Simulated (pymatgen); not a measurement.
# Simulated X-ray powder pattern of CaMnO₃

CaMnO₃ is orthorhombic, space group Pnma (No. 62). This is a computed pattern, not a measured one: kinematic X-ray intensities for Mo Kα radiation (0.7107 Å) from 1° to 20°, with the atoms at rest and neutral spherical atoms. Lines under 0.5 % of the strongest are left out.

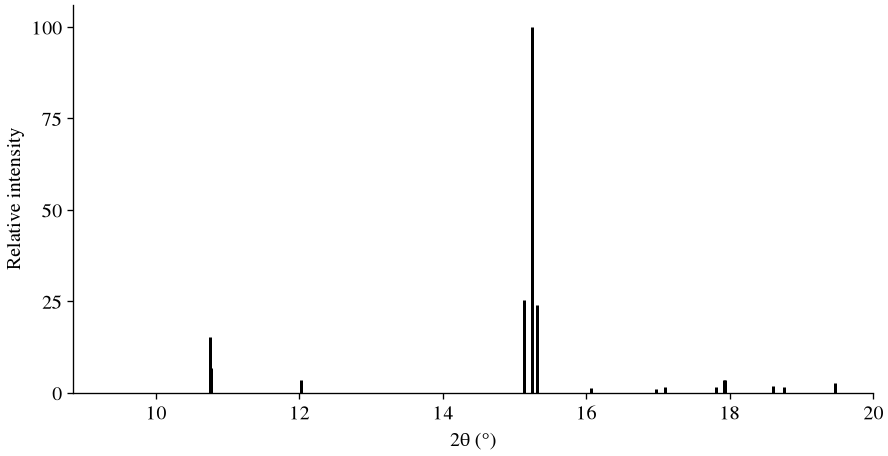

## Questions

1. What d belongs to the highest line, at 2θ = 15.24°?
2. Where would the line at 15.13° stand with Cu Kα radiation (1.54184 Å)?

## Answers

1. d = λ / (2 sin θ) = 0.7107 / (2 × sin 7.620°) = 2.680 Å; the planes are (121).
2. The spacing stays at 2.700 Å, so sin θ = 1.54184 / (2 × 2.700) = 0.2855 and 2θ = 33.2°.

The run (pymatgen, X-ray powder pattern, CaMnO3) took 1.5 s on 1 thread of Arm Neoverse V1, shared host.
